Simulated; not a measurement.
# Moving the knobs of a GW run on Boron (R-3m, 12 atoms a cell)

Aim: change settings of a G0W0 run on Boron (R-3m, 12 atoms a cell) and see what moves.

Method: G0W0 on LDA, plane waves, PAW.

In doubt: masses and optical values from hybrid runs of this build are listed as unsure (step 4), which bears on the screening that GW takes from such a start.

**1. The structure**

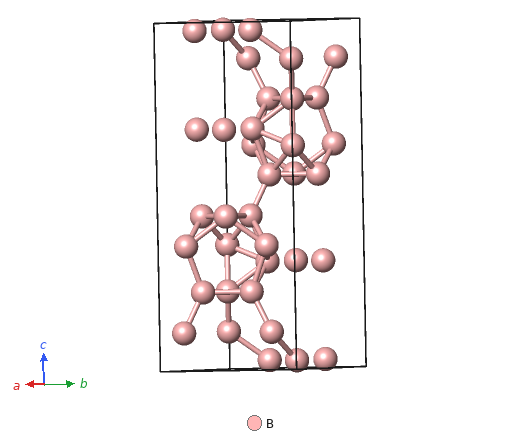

The starting structure, seen slightly off an axis (boron pink). This picture shows the conventional cell, with its axes. Bonds to atoms that aren't drawn are left out.

The cell and positions come from the Crystallography Open Database and are kept as given unless a step says otherwise. The default PAW set here is soft_2. Its files were made with PBE.

**2. The base run: 4×4×4 mesh, 262 empty bands, screening to 120 eV**

G0W0 replaces the xc potential by the self-energy, built once from these orbitals. Only a window of levels is corrected, while the sums run over the empty bands that the input names.

The input, input.yaml:

```yaml
crystal:
  lattice:
    - [2.45895, 1.4196754444, 4.1935]
    - [-2.45895, 1.4196754444, 4.1935]
    - [0.0, -2.8393508888, 4.1935]
  atoms:
    - { symbol: B, position: [0.01019, 0.65361, 0.01019] }
    - { symbol: B, position: [0.01019, 0.01019, 0.65361] }
    - { symbol: B, position: [0.65361, 0.01019, 0.01019] }
    - { symbol: B, position: [0.98981, 0.34639, 0.98981] }
    - { symbol: B, position: [0.34639, 0.98981, 0.98981] }
    - { symbol: B, position: [0.98981, 0.98981, 0.34639] }
    - { symbol: B, position: [0.22118, 0.6306, 0.22118] }
    - { symbol: B, position: [0.22118, 0.22118, 0.6306] }
    - { symbol: B, position: [0.6306, 0.22118, 0.22118] }
    - { symbol: B, position: [0.77882, 0.3694, 0.77882] }
    - { symbol: B, position: [0.3694, 0.77882, 0.77882] }
    - { symbol: B, position: [0.77882, 0.77882, 0.3694] }
kpoints:
  mp_grid: { grid: [4, 4, 4] }
hamiltonian:
  xc: lda
scf:
  occupations: { method: fixed }
gw:
  n_empty_bands: 262
  ecut_chi: 120
  qp_bands: [v4, c4]
  qp_kpoints: band_edges
  screening: { model: contour_deformation }
```

Launch:

```bash
dft run input.yaml --threads 3 --pin off --max-ram 64512MiB --backend cuda --events-out ev --progress --plain --runs-dir out --devices 1 --max-vram 24GiB  # rebuilt from the run's record
```

Numbers of over 12 decimals in the logs are rounded to 6 here.

Log:

```text
GPUs: using 1 of 1 available (devices: 1).
Engine: dft, x86_64-unknown-linux-gnu
Pseudopotentials: kind: paw
Pseudopotential: B, paw, valence charge 3, recommended cutoff 420 eV (normal), B.paw
Functional definition: SPW92
  exchange = slater_x
  correlation = pw_c
device memory: the entry about to start is reckoned to put 0.9 GiB on a device that reports 62.9 GiB free (of which the cap on the GPU budget leaves the run 24.0 GiB)
GPU FFT provider: cuFFT
GPU libraries: cuBLAS 13.8.2, cuFFT 12.4.0, cuSOLVER 12.3.4
Crystal: 12 atoms, lattice volume = 87.835 Å³
Basis set: ecut = 420 eV, 1731 PW (Γ)
Bands: 30, of which v1, the nominal top of the filled ones, is band 18 counted from 1 (17 counted from 0)
Symmetry: 12 space group operations
Space group: R-3m (ITA 166), of the structure as read, at distance tolerance 4.4e-5 Å
k-points: 13 of 64
Non-local potential: B, projectors of the file, l = 0: 2, l = 1: 2, l = 2: 1
PAW form: soft (Blöchl's): semilocal exchange-correlation on the pseudo side does not see the compensation charge
PAW frozen core: B, regenerated for the run's functional, and the local potential with it (the file was generated under x = pbe(κ = 0.804, μ = 0.219515), c = pbe(β = 0.066725))
PAW one-centre angular grid: B, 110 points (default); XC on 64 Gauss nodes
Initial density: superposition of atomic densities (neutral atoms: chi_scale 0, normalization atom), corrected by the library's trained network
Initial wavefunctions: pseudopotential atomic-orbital guess
GPU buffer pool allocated for 46656 grid points (all kernels)
GPU transforms: local potential and band sums: pruned to the plane-wave sphere, on 36×36×36
Functional: x = slater, c = lda
SCF iter   1: F=—  HF=-1797.153366 eV  |F-HF|=—  |Δ(HF+E_count)|=         —  Δρ=7.59e-3  dr2=4.11e-2  ethr=1.77e-3  ⟨swp⟩=4.2  Hψ=1815  notcnv=0  defer=125
preconditioner: auto → none  [insulator: Δε(μ)=1.525 eV  Ē_g=12.215 eV  n_scr=14 (ndim 8)  ℏωp=23.8 eV  f_vac=0.000  ε∞_Penn≈4.8]
SCF iter   2: F=—  HF=-1797.137417 eV  |F-HF|=—  |Δ(HF+E_count)|=   1.59e-2  Δρ=3.27e-3  dr2=5.12e-3  ethr=1.14e-4  ⟨swp⟩=2.2  Hψ=723  notcnv=0  defer=127
SCF iter   3: F=—  HF=-1797.135761 eV  |F-HF|=—  |Δ(HF+E_count)|=   1.66e-3  Δρ=8.38e-4  dr2=8.42e-4  ethr=1.42e-5  ⟨swp⟩=2.0  Hψ=572  notcnv=0  defer=127
SCF iter   4: F=—  HF=-1797.135512 eV  |F-HF|=—  |Δ(HF+E_count)|=   2.49e-4  Δρ=3.17e-4  dr2=6.37e-5  ethr=2.34e-6  ⟨swp⟩=2.0  Hψ=524  notcnv=0  defer=127
SCF iter   5: F=—  HF=-1797.135498 eV  |F-HF|=—  |Δ(HF+E_count)|=   1.41e-5  Δρ=8.87e-5  dr2=7.24e-6  ethr=1.77e-7  ⟨swp⟩=2.0  Hψ=544  notcnv=0  defer=122
SCF iter   6: F=-1797.135496 eV  HF=-1797.135496 eV  |F-HF|=1.09e-8  |Δ(HF+E_count)|=   2.02e-6  Δρ=1.24e-5  dr2=6.35e-8  ethr=2.78e-10  ⟨swp⟩=9.5  Hψ=2079  notcnv=0
[...]
NSCF: frozen V_eff on 1 k-points
device memory: the entry about to start is reckoned to put 0.4 GiB on a device that reports 61.8 GiB free (of which the cap on the GPU budget leaves the run 24.0 GiB)
NSCF: frozen V_eff on 1 k-points
SCF converged after 6 iterations
Free energy (F): -1797.135496 eV
Harris-Foulkes:  -1797.135496 eV  (|F-HF|=1.09e-8)
Internal energy: -1797.135496 eV  (E = F + TS)
E sigma→0 (E₀):  -1797.135496 eV
Fermi energy:    8.727306 eV
--- Per-component energies (eV) ---
  E_band       = 84.803081
  E_kinetic    = 597.276445
  E_local      = -378.006900  (includes V_loc(G=0)·N_el)
  E_nonlocal   = 141.697945
  E_hartree    = 110.774415
  E_xc         = -386.400430
  E_vxc        = -460.099319  (∫ρ·V_xc dr)
  E_paw        = -871.048911  (= ΣΔE_a)
  E_vpaw       = -37.614765  (= ΣTr[D̂ρ^β])
  E_aug_tail   = -0.000041  (compensation charges beyond the density's cutoff)
  E_ewald      = -1011.978030
  E_core_change = 0.550011  (= ΣΔE_core)
  E_smearing   = -0.000000  (= −TS)
  E_closure    = -0.000000  (closes the sum)
  Σ components = -1797.135496   (vs F -1797.135496, Δ=0.00e0)
--- Band table (eV; the first three rows and the last of 13) ---
  k-point 0: bands = [... 14 lower, 7.3697, 7.9092, 7.9092, 8.3727, 10.1695, 13.1976, 13.1976, 13.4095, ... 8 higher]
  k-point 1: bands = [... 14 lower, 6.5174, 6.6443, 7.2164, 8.0848, 10.7135, 12.0085, 12.5919, 13.5981, ... 8 higher]
  k-point 2: bands = [... 14 lower, 6.0927, 6.8429, 7.0622, 8.1541, 10.6544, 11.9449, 12.3071, 13.5767, ... 8 higher]
  k-point 12: bands = [... 14 lower, 5.8067, 6.9004, 6.9004, 8.7273, 11.3281, 11.4827, 11.4827, 13.5849, ... 8 higher]
--- G₀W₀: contour deformation, 7 samples at zero and on the imaginary axis and 2 off it, 64 q-points, 262 empty bands' worth ---
  eigenvalues of the whole cell's RPA ε∞ on this k-mesh (on a slab, of 1 + 4πα/V) = 7.4756, 10.2660, 10.2660; static W/v taken at q = 0 is 0.107533
  gw.qp_kpoints: band_edges: 13 of 13 stored k-points solved, in 1 pass; an edge of the gap read off the rows below is read off those points alone
    ik  band        ε_KS         Σx   Σc(E_QP)       V_xc       Z   E_QP_lin       E_QP  E_QP is
     0    15      7.3697   -15.1656     1.4202   -13.4786  0.7837     7.1023     7.1029  root
     0    16      7.9092   -17.1281     2.2195   -14.5672  0.7766     7.5666     7.5678  root
     0    17      7.9092   -17.1281     2.2195   -14.5672  0.7766     7.5666     7.5678  root
     0    18      8.3727   -15.4807     0.9726   -14.4503  0.7905     8.3148     8.3148  root
     0    19     10.1695    -8.1854    -3.6572   -12.2361  0.8050    10.5640    10.5630  root
     0    20     13.1976    -7.3112    -5.6762   -13.6606  0.7611    13.8791    13.8708  root
     0    21     13.1976    -7.3112    -5.6762   -13.6606  0.7611    13.8791    13.8708  root
     0    22     13.4095    -8.2713    -5.0729   -14.0327  0.7720    14.0988    14.0980  root
[...]
12    19     11.3281    -7.9198    -4.3471   -12.8423  0.7926    11.9066    11.9036  root
    12    20     11.4827    -8.5331    -4.3250   -13.4479  0.7909    12.0758    12.0725  root
    12    21     11.4827    -8.5331    -4.3250   -13.4479  0.7909    12.0758    12.0725  root
    12    22     13.5849    -7.3755    -5.9277   -13.9338  0.7508    14.2220    14.2156  root
```

The job ended after 6.3 s (1 × NVIDIA H100 80GB HBM3 (shared by 3 runs) with 3 threads of AMD EPYC 7R13 (Zen 3), shared host; peak memory 1.3 GiB; 10 s of CPU time).

Reading the cycles: dr2 is the Hartree energy of the density residual (eV), the measure of convergence; HF is the Harris–Foulkes estimate of the energy, which meets the free energy F at convergence.

Numbers from this step:

| Item | Value |
| --- | --- |
| bands summed | 280 |
| RPA ε∞ on this mesh (eigenvalues) | 7.476, 10.27, 10.27 |
| plane waves in the screening matrix | 271 |
| q-points in the mesh | 64 |
| G0W0 gap on the mesh | 1.868 eV |
| k of the valence top | -0.5, -0.5, -0.5 |
| k of the conduction bottom | 0, 0, 0 |
| starting gap on the mesh | 1.442 eV |
| Z at the valence top | 0.7924 |
| Z at the conduction bottom | 0.8050 |
| least direct G0W0 gap on the computed points | 2.248 eV |

The gap on the mesh goes from 1.44 eV to 1.87 eV, a correction of +0.43 eV. Between the two edge states, bare exchange in place of the xc potential would open the gap by 4.86 eV, and correlation takes back 4.43 eV.

**3. Variant: wavefunction cutoff**

input.yaml, as its differences from that of step 2:

```diff
@@ -25,4 +25,4 @@
 gw:
-  n_empty_bands: 262
-  ecut_chi: 120
+  n_empty_bands: 199
+  ecut_chi: 100
   qp_bands: [v4, c4]
@@ -30 +30,3 @@
   screening: { model: contour_deformation }
+basis:
+  ecutwfc: 350
```

Log:

```text
Warning: basis.ecutwfc = 350 eV is below the records' recommended 420 eV, and the density's cutoff is lower with it unless basis.ecutrho_ratio is high enough to keep the records' density cutoff: compare with a run at a higher cutoff
GPUs: using 1 of 1 available (devices: 1).
[...]
GPU FFT provider: cuFFT
GPU libraries: cuBLAS 13.8.2, cuFFT 12.4.0, cuSOLVER 12.3.4
Crystal: 12 atoms, lattice volume = 87.835 Å³
Basis set: ecut = 350 eV, 1291 PW (Γ)
Bands: 30, of which v1, the nominal top of the filled ones, is band 18 counted from 1 (17 counted from 0)
Symmetry: 12 space group operations
[...]
k-points: 13 of 64
[...]
GPU buffer pool allocated for 32768 grid points (all kernels)
[...]
SCF iter   1: F=—  HF=-1796.963283 eV  |F-HF|=—  |Δ(HF+E_count)|=         —  Δρ=7.66e-3  dr2=3.93e-2  ethr=1.77e-3  ⟨swp⟩=5.0  Hψ=1723  notcnv=0  defer=125
[...]
SCF iter   6: F=-1796.947128 eV  HF=-1796.947128 eV  |F-HF|=1.36e-8  |Δ(HF+E_count)|=   9.54e-7  Δρ=1.35e-5  dr2=7.26e-8  ethr=2.78e-10  ⟨swp⟩=9.2  Hψ=2068  notcnv=0
SCF 1 converged in 6 iterations: F = -1796.947128 eV  dr2 = 7.26e-8
[...]
NSCF: frozen V_eff on 13 k-points, pencils in batches of 32, up to order 120
[...]
NSCF: frozen V_eff on 13 k-points
G₀W₀ screening: q 1/13
[... further progress lines ...]
[...]
SCF converged after 6 iterations
Free energy (F): -1796.947128 eV
[...]
Internal energy: -1796.947128 eV  (E = F + TS)
E sigma→0 (E₀):  -1796.947128 eV
Fermi energy:    8.734058 eV
[...]
--- Band table (eV; the first three rows and the last of 13) ---
  k-point 0: bands = [... 14 lower, 7.3747, 7.9148, 7.9148, 8.3832, 10.1726, 13.2026, 13.2026, 13.4135, ... 8 higher]
  k-point 1: bands = [... 14 lower, 6.5206, 6.6494, 7.2206, 8.0898, 10.7161, 12.0109, 12.5959, 13.6010, ... 8 higher]
  k-point 2: bands = [... 14 lower, 6.0966, 6.8486, 7.0691, 8.1591, 10.6571, 11.9470, 12.3114, 13.5790, ... 8 higher]
  k-point 12: bands = [... 14 lower, 5.8089, 6.9047, 6.9047, 8.7341, 11.3319, 11.4848, 11.4848, 13.5873, ... 8 higher]
[...]
bands read: the sum over 217 bands ends inside a degenerate multiplet in 1 slot, whose members it reads at an even weight; the widest, k=7: bands 217 to 218 (counted from 1) at 1/2 each
[...]
0    15      7.3747   -15.1618     1.5163   -13.4736  0.7845     7.2025     7.2028  root
     0    16      7.9148   -17.1242     2.3314   -14.5620  0.7775     7.6835     7.6841  root
     0    17      7.9148   -17.1242     2.3314   -14.5620  0.7775     7.6835     7.6841  root
     0    18      8.3832   -15.4741     1.0875   -14.4397  0.7915     8.4362     8.4362  root
     0    19     10.1726    -8.1834    -3.5768   -12.2326  0.8056    10.6463    10.6449  root
     0    20     13.2026    -7.3096    -5.5878   -13.6555  0.7616    13.9704    13.9607  root
     0    21     13.2026    -7.3096    -5.5878   -13.6555  0.7616    13.9704    13.9607  root
     0    22     13.4135    -8.2692    -4.9669   -14.0282  0.7720    14.2027    14.2056  root
[...]
12    19     11.3319    -7.9175    -4.2636   -12.8383  0.7933    11.9930    11.9890  root
    12    20     11.4848    -8.5321    -4.2337   -13.4456  0.7915    12.1691    12.1647  root
    12    21     11.4848    -8.5321    -4.2337   -13.4456  0.7915    12.1691    12.1647  root
    12    22     13.5873    -7.3750    -5.8348   -13.9308  0.7515    14.3145    14.3084  root
```

Run time: 6.5 s. Hardware: 1 × NVIDIA H100 80GB HBM3 (shared by 3 runs) with 3 threads; peak memory 1.2 GiB.

The G0W0 gap on the mesh is 1.827 eV.

Against the base:

```tsv
setting	base	variant
empty bands	262	199
screening cutoff (eV)	120	100
typed cutoff	-	350
```

```tsv
quantity	variant	base
starting gap on the mesh	1.438	1.442
G0W0 gap on the mesh	1.827	1.868
least direct G0W0 gap on the computed points	2.209	2.248
Z at the valence top	0.793	0.792
Z at the conduction bottom	0.806	0.805
```

**4. Variant: starting point**

This step: G0W0 on r2SCANh, plane waves, PAW.

input.yaml, as its differences from that of step 3:

```diff
@@ -21,3 +21,3 @@
 hamiltonian:
-  xc: lda
+  xc: r2scanh
 scf:
@@ -30,3 +30 @@
   screening: { model: contour_deformation }
-basis:
-  ecutwfc: 350
```

Log:

```text
GPUs: using 1 of 1 available (devices: 1).
[...]
davidson cushion auto → on  (no smearing: the cushion is to keep the highest requested band from converging to the state above it; pin scf.eigensolver.cushion to override)
[...]
GPU FFT provider: cuFFT
GPU libraries: cuBLAS 13.8.2, cuFFT 12.4.0, cuSOLVER 12.3.4
Crystal: 12 atoms, lattice volume = 87.835 Å³
Basis set: ecut = 500 eV, 2193 PW (Γ), exchange–correlation on 160×160×160 points (64 copies of the dense FFT grid, shifted against one another)
Bands: 30, of which v1, the nominal top of the filled ones, is band 18 counted from 1 (17 counted from 0)
Symmetry: 12 space group operations
[...]
k-points: 13 of 64
[...]
GPU buffer pool allocated for 64000 grid points (all kernels)
[...]
SCF iter   1: F=—  HF=-1878.309249 eV  |F-HF|=—  |Δ(HF+E_count)|=         —  Δρ=8.47e-3  dr2=4.98e-2  dr2_τ=1.62e0  ethr=1.77e-3  ⟨swp⟩=7.7  Hψ=2028  notcnv=0
[...]
SCF iter   4: F=-1878.617986 eV  HF=-1878.618031 eV  |F-HF|=4.46e-5  |Δ(HF+E_count)|=   6.20e-4  Δρ=2.55e-4  dr2=8.55e-5  dr2_τ=6.24e-6  ethr=2.23e-7  ⟨swp⟩=3.3  Hψ=2033  notcnv=0  defer=1
SCF 1 stopped early in 4 iterations: F = -1878.617986 eV  dr2 = 8.55e-5
[...]
GPU FFT provider: cuFFT
GPU libraries: cuBLAS 13.8.2, cuFFT 12.4.0, cuSOLVER 12.3.4
[...]
GPU buffer pool allocated for 64000 grid points (all kernels)
[...]
Frozen-core exchange: fock
[...]
Internal energy: -1878.488643 eV  (E = F + TS)
E sigma→0 (E₀):  -1878.488643 eV
Fermi energy:    8.763541 eV
[...]
--- Band table (eV; the first three rows and the last of 13) ---
  k-point 0: bands = [... 14 lower, 7.2304, 7.6402, 7.6402, 8.3609, 10.7871, 14.1852, 14.1852, 14.3421, ... 5 higher]
  k-point 1: bands = [... 14 lower, 6.0837, 6.3822, 6.9796, 7.8603, 11.3847, 12.7918, 13.4705, 14.5735, ... 5 higher]
  k-point 2: bands = [... 14 lower, 5.8449, 6.5420, 6.8949, 7.8963, 11.3119, 12.6455, 13.1729, 14.3809, ... 5 higher]
  k-point 12: bands = [... 14 lower, 5.5186, 6.7326, 6.7326, 8.7635, 12.0235, 12.1826, 12.1826, 14.5931, ... 5 higher]
  guard bands above this table: 3 of the run's 30 bands. The solve was not asked for them (output.publish_guard_bands: true or output.eigenvalues: true publishes all)
[...]
0    15      7.2304   -15.3057     1.5557   -13.6557  0.8076     7.1361     7.1361  root
     0    16      7.6402   -17.1538     2.2612   -14.8419  0.8014     7.5893     7.5894  root
     0    17      7.6402   -17.1538     2.2612   -14.8419  0.8014     7.5893     7.5894  root
     0    18      8.3609   -15.4911     1.1418   -14.3917  0.8131     8.4032     8.4033  root
     0    19     10.7871    -8.0082    -3.4295   -11.4801  0.8257    10.8295    10.8295  root
     0    20     14.1852    -7.2170    -5.2020   -12.5403  0.7878    14.3067    14.3064  root
     0    21     14.1852    -7.2170    -5.2020   -12.5403  0.7878    14.3067    14.3064  root
     0    22     14.3421    -8.2171    -4.6144   -12.9926  0.7955    14.5036    14.5032  root
[...]
12    19     12.0235    -7.8524    -3.9975   -12.0301  0.8150    12.2039    12.2037  root
    12    20     12.1826    -8.4555    -3.9726   -12.6449  0.8139    12.3997    12.3993  root
    12    21     12.1826    -8.4555    -3.9726   -12.6449  0.8139    12.3997    12.3993  root
    12    22     14.5931    -7.3035    -5.4122   -12.7923  0.7792    14.6699    14.6698  root
[key lines of the parts left out:]
Free energy (F): -1878.488643 eV
```

Elapsed: 22 s, on 1 × NVIDIA H100 80GB HBM3 (shared by 3 runs) with 3 threads; peak memory 1.7 GiB.

The G0W0 gap on the mesh is 2.033 eV.

Against the base:

```tsv
setting	base	variant
start	LDA	r2SCANh
empty bands	262	199
screening cutoff (eV)	120	100
```

```tsv
quantity	variant	base
starting gap on the mesh	1.996	1.442
G0W0 gap on the mesh	2.033	1.868
least direct G0W0 gap on the computed points	2.426	2.248
Z at the valence top	0.815	0.792
Z at the conduction bottom	0.826	0.805
```

**5. What came out**

* base: 1.87 eV, 6.3 s
* wavefunction cutoff: 1.83 eV, 6.5 s
* starting point: 2.03 eV, 22 s

What this shows: Wavefunction cutoff: the gap moves by −0.04 eV (the plane-wave cutoff goes from 420 to 350 eV). The variant differs from the base in empty bands, screening cutoff and typed cutoff together, so the change can't be laid to one of them. Starting point: the gap moves by +0.17 eV and the time by a factor of 3.5 (the plane-wave cutoff goes from 420 to 500 eV). The variant differs from the base in start, empty bands and screening cutoff together, so the change can't be laid to one of them. All runs here use a coarse mesh and modest cutoffs; they test settings and are not final values.

[Paths, hosts, dates, memory and timing lines, banners, echoed tables and standing remarks are left out of the program output.]

[Logs are printed without paths, hosts, clocks, repeated set-up lines and the standing remarks that a program may print on its own settings, such as how far it seeks lower states.]

[Runs of the session that timed out or met a known fault of the program may be left out.]

[Cells called generated may have been cut or substituted from an entry of the Crystallography Open Database or the Materials Project.]

[Hosts, paths, dates, database ids (printed as entryN), source tags and the programs' standing remarks are cut or masked in the printed files.]
